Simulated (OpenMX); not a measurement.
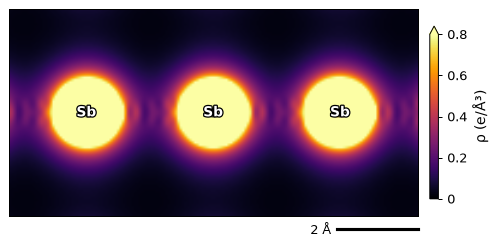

Figure. Sb. Valence electron density on the (110) plane of the conventional cell.

Space group Pm-3m; spin-polarised.

The calculation used OpenMX Kohn-Sham DFT of a periodic cell, PBE with D4, OpenMX 2013 PBE set (OpenMX 3.8.5).

In a pseudopotential calculation such maps are meaningful between the atoms, not at the nuclei.

**Read the bonding off the picture.**

- The section cuts through Sb sites.
- Sb–Sb (3.16 Å): the density is about 0.23 e/Å³ at the midpoint.
- Between the atoms the lowest density in this plane is 0.02 e/Å³.

The OpenMX run behind this took 45 s on one thread of Arm Neoverse V2. The host was shared with other jobs.
